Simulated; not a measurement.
# Charge state +1 of V_F in Cs2HfF6 (P-3m1), part 2 of 2

How does the lattice of Cs2HfF6 (P-3m1) respond to V_F at charge +1, and which states lie at the filling edge? The model is a cell of 54 host atoms with 1 F taken out.

Plane-wave PAW DFT, LDA; relaxation and single points of a defect supercell at fixed charge in a uniform background.

So far: Starting point; Relaxing the atoms, LDA.

## (3) Single point

Level of this step: plane-wave PAW DFT, LDA; single point of a charged defect supercell on the structure relaxed with LDA.

This run also reports how far each state near the gap is spread.

File qp1.point/input.yaml:

```yaml
crystal:
  checkpoint: "../qp1.relax.run"
  host: checkpoint
total_charge: 1
basis:
  ecutwfc: 420
  xc_grid: 2
hamiltonian:
  xc: lda
kpoints:
  mp_grid: { grid: [1, 1, 1] }
scf:
  occupations: { method: fixed }
  max_iter: 60
output:
  forces: true
  eigenvalues: true
  charged_corrections:
    epsilon: [2.52, 2.52, 2.43]
    static_epsilon: [7.66, 7.66, 7.56]
    defect_position: [0.666667, 0.484408, 0.389234]
  eigenstates: { localisation: true }
  populations: true
  band_densities: [{ bands: [v1, v1] }, { bands: [c1, c1] }]
  write_density: true
  write_potential: true
  volumetric_format: npy
checkpoint:
  write: "../qp1.point.run"
  compress: false
  write_wavefunctions: false
  write_every: 100000
```

The run is started by

```sh
$ dft run input.yaml --threads 4 --pin off --max-ram 6594MiB --backend cpu --events-out ev --progress --plain --runs-dir out
```

Numbers of over 12 decimals in the logs are rounded to 6 here.

Output:

```text
[...]
crystal.checkpoint: the structure is that of <dir>, a `relax` run, at its step 7: its result, under lda at a charge of 1 e; 53 atoms read, 0 with a starting moment; no density is read with it (checkpoint.read); crystal.structure_sha256 for this input is
[...]
Crystal: 53 atoms, lattice volume = 952.788 Å³
Basis set: ecut = 420 eV, 18495 PW (Γ), exchange–correlation on 144×144×144 points (8 copies of the dense FFT grid, shifted against one another)
Bands: 307, of which v1, the nominal top of the filled ones, is band 254 counted from 1 (253 counted from 0)
Symmetry: 1 space group operations
[...]
k-points: 1
[...]
SCF iter   1: F=—  HF=-186793.986295 eV  |F-HF|=—  |Δ(HF+E_count)|=         —  Δρ=1.47e-2  dr2=2.08e0  ethr=1.77e-3  ⟨swp⟩=5.0  Hψ=954  notcnv=0  defer=50
[...]
SCF iter  11: F=-186793.425188 eV  HF=-186793.425188 eV  |F-HF|=2.73e-8  |Δ(HF+E_count)|=   2.42e-8  Δρ=2.24e-6  dr2=3.52e-8  ethr=1.97e-11  ⟨swp⟩=8.0  Hψ=1964  notcnv=0
SCF 1 converged in 11 iterations: F = -186793.425188 eV  dr2 = 3.52e-8
[...]
SCF converged after 11 iterations
Free energy (F): -186793.425188 eV
[...]
Internal energy: -186793.425188 eV  (E = F + TS)
E sigma→0 (E₀):  -186793.425188 eV
Fermi energy:    3.167329 eV
[...]
--- Forces (eV/Å), atoms counted from 1 ---
  atom   1  Cs    -0.00028043     0.00009283    -0.00003774
  atom   2  Cs     0.00070927     0.00039409    -0.00038514
  [... 3 atoms left out ...]
  atom   6  Cs     0.00077633    -0.00027933     0.00088983
  [... 6 atoms left out ...]
  atom  13  F     -0.00039930    -0.00026332    -0.00146133
  [... 3 atoms left out ...]
  atom  17  F      0.00034308    -0.00008426    -0.00186470
  [... 5 atoms left out ...]
  atom  23  F     -0.00001648     0.00132407    -0.00093357
  [... 1 atom left out ...]
  atom  25  F     -0.00184874    -0.00067477    -0.00133187
  [... 9 atoms left out ...]
  atom  35  Hf    -0.00386726     0.00072272     0.01106955
  [... 14 atoms left out ...]
  atom  50  F     -0.00092627    -0.00162807     0.00137561
  [... 1 atom left out ...]
  atom  52  F      0.00191490     0.00115343     0.00123256
  [... 1 atom left out ...]
  max |Σ_I F_I| component: 1.01e-5 eV/Å
[...]
F Makov-Payne    = n/a  (the rows are of the electrons' constant alone; dft place-levels tells what screens the charge)
[...]
--- Band table (eV) ---
[...]
--- Löwdin populations: 53 sites ---
  site symbol       q [e]
     0     Cs      8.1107
     1     Cs      8.1107
  [... 3 atoms left out ...]
     5     Cs      8.1040
  [... 6 atoms left out ...]
    12      F      7.4555
  [... 3 atoms left out ...]
    16      F      7.4507
  [... 5 atoms left out ...]
    22      F      7.5033
  [... 1 atom left out ...]
    24      F      7.5037
  [... 9 atoms left out ...]
    34     Hf     24.3868
  [... 14 atoms left out ...]
    49      F      7.4670
  [... 1 atom left out ...]
    51      F      7.4655
  [... 1 atom left out ...]
  spilling = 0.003372 (of n_electrons = 508.000000)
--- Band densities, each state counted as filled ---
  window                                       electrons  max residual (eV)  cut levels
  bands: [v1, v1]                               2.000000             1.2e-9           0
  bands: [c1, c1]                               2.000000             2.8e-4           0
```

Wall time 12 s (4 threads of Arm Neoverse V2, shared host); peak memory 1.1 GiB.

States next to the filling edge at the first k-point, on the run's own zero (eigenstates.tsv). The participation number counts the atoms that a state is spread over, of 53; bands count from 0.

```
spin  band  energy (eV)  occupation  participation  largest share on  share
both   248        3.008        2.00           22.3               F49   0.07
both   249        3.012        2.00           25.3               F18   0.09
both   250        3.014        2.00           19.0               F36   0.10
both   251        3.041        2.00           23.3               F12   0.07
both   252        3.059        2.00           24.4               F18   0.07
both   253        3.167        2.00           30.4               F18   0.04
both   254        9.727        0.00            8.9              Hf35   0.28
both   255       10.293        0.00            2.8              Hf35   0.57
both   256       10.384        0.00            3.3              Hf35   0.52
both   257       10.578        0.00            4.3              Hf35   0.45
both   258       10.786        0.00           27.2              Hf35   0.08
```

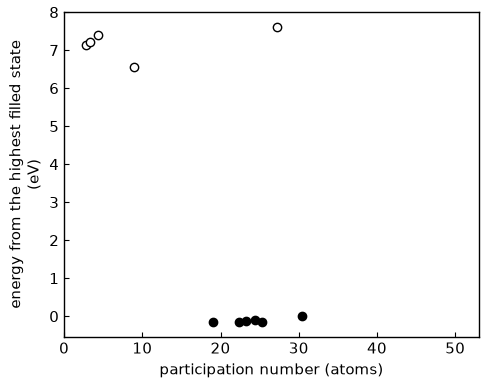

States next to the filling edge at the first k-point: energy against spread. Filled marks are occupied, open marks empty.

Under LDA at the zone centre alone, the highest filled state is spread over 30 of 53 atoms, and the lowest empty one, 6.56 eV above it, is spread over 9 of 53 atoms.

Valence electrons by atom (Löwdin), nearest atoms first, with the excess over far atoms of the same element, which can also hold differences between inequivalent host sites (the log counts sites from 0):

```
atom  distance from the centre (Å)  electrons  excess
Hf35                          2.29     24.387  -0.055
 F52                          2.39      7.465  -0.040
 F50                          2.43      7.467  -0.038
 F17                          2.72      7.451  -0.054
 F13                          2.78      7.455  -0.050
 F25                          3.03      7.504  -0.001
 F23                          3.04      7.503  -0.002
 Cs6                          3.05      8.104  -0.003
```

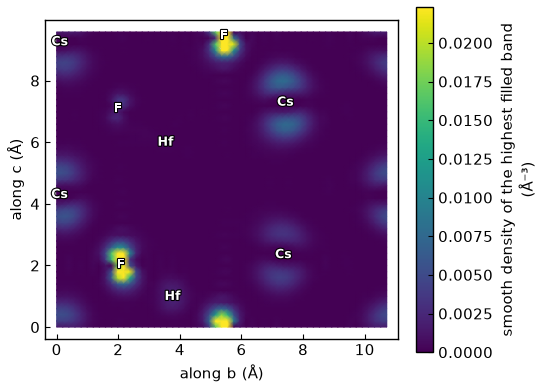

Smooth density of the highest filled band in the bc plane at fractional x = 0.667, through the centre, with atoms of Cs and Hf and F within 0.45 Å of it.

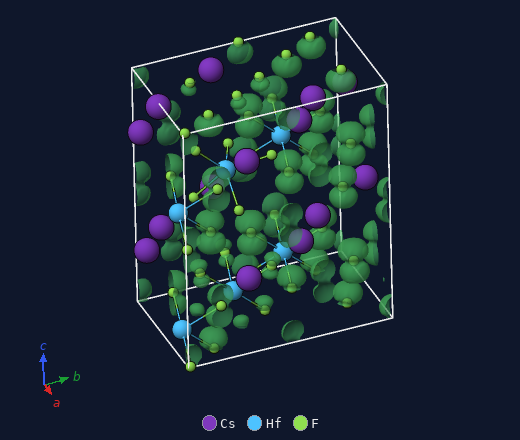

Surface of smooth density of the highest filled band = 0.01 Å⁻³, which holds about 70 % of the integral of its size. Bonds to atoms that aren't drawn are left out.

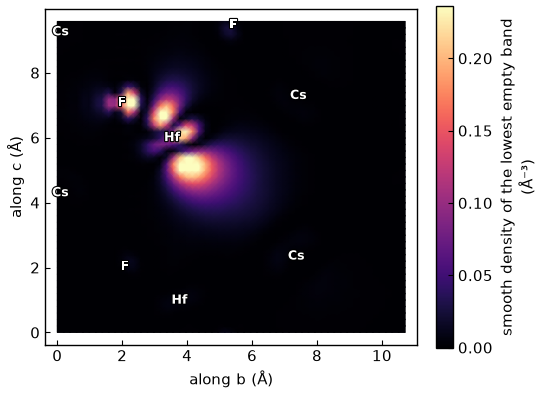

Smooth density of the lowest empty band in the bc plane at fractional x = 0.667, through the centre, with atoms of Cs and Hf and F within 0.45 Å of it.

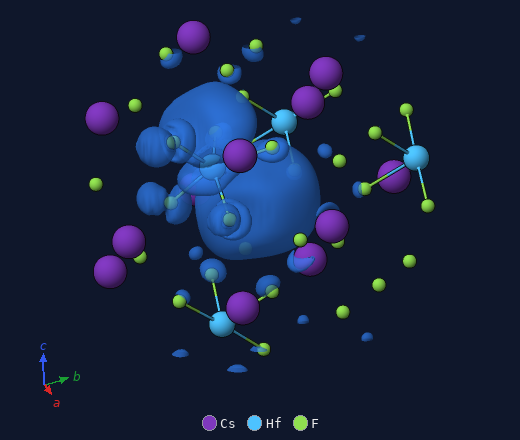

Surface of smooth density of the lowest empty band = 0.007 Å⁻³, which holds about 70 % of the integral of its size. Atoms within 5.5 Å of the centre are drawn.

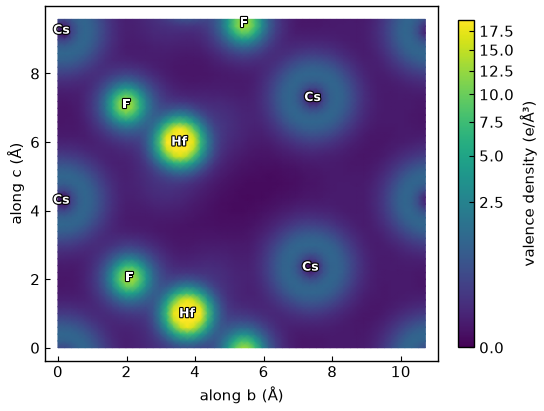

Valence density in the bc plane at fractional x = 0.667, through the centre, with atoms of Cs and Hf and F within 0.45 Å of it. It is the smooth field of the valence electrons, not physical close to the nuclei. The colour scale is stretched toward low values.

## (4) Outcome

```json
{"charge": "+1", "total moment": "none, the run has no spin polarisation", "energy gained in the first finished relaxation of this state as set up": "1.50 eV, from the randomly displaced start", "largest displacement from the ideal sites": "0.39 Å", "atoms nearest to the centre": "Hf 2.29, F 2.39, F 2.43, F 2.72, F 2.78, F 3.03, F 3.04, Cs 3.05 Å", "highest filled state at the first k-point": "spread over 30 of 53 atoms", "lowest empty state at the first k-point": "6.56 eV above it, spread over 9 of 53 atoms"}
```

What this shows: At charge +1 the cell relaxes by 1.50 eV from its start (a figure that depends in part on that start) in its first finished relaxation; after the last one (LDA) atoms stand up to 0.39 Å from the ideal sites; at the first k-point the highest filled state is spread over 30 of 53 atoms and the lowest empty one lies 6.56 eV above it. The energy fell by 1.503 eV from the randomly displaced start; against the sites as typed, F52 ends farthest off, by 0.39 Å, once the mean shift is taken out. What this leaves open: sampling at the zone centre alone can move energies of charged and open-shell states by tenths of an eV or more in cells of this size; LDA makes the gap too small and tends to spread out bound carriers; spin–orbit coupling, which can matter with heavy atoms, is left out.

[Logs are printed without paths, hosts, clocks, repeated set-up lines and the standing remarks that a program may print on its own settings, such as how far it seeks lower states.]

[Hosts, paths, dates, database ids (printed as entryN), source tags and the programs' standing remarks are cut or masked in the printed files.]

[A defect's name tells the site on which it was built; relaxed atoms can leave that site.]

[For some hosts the program warned that the k-mesh of the response run may be too coarse for force constants and the static dielectric constant; such warnings are not shown here.]
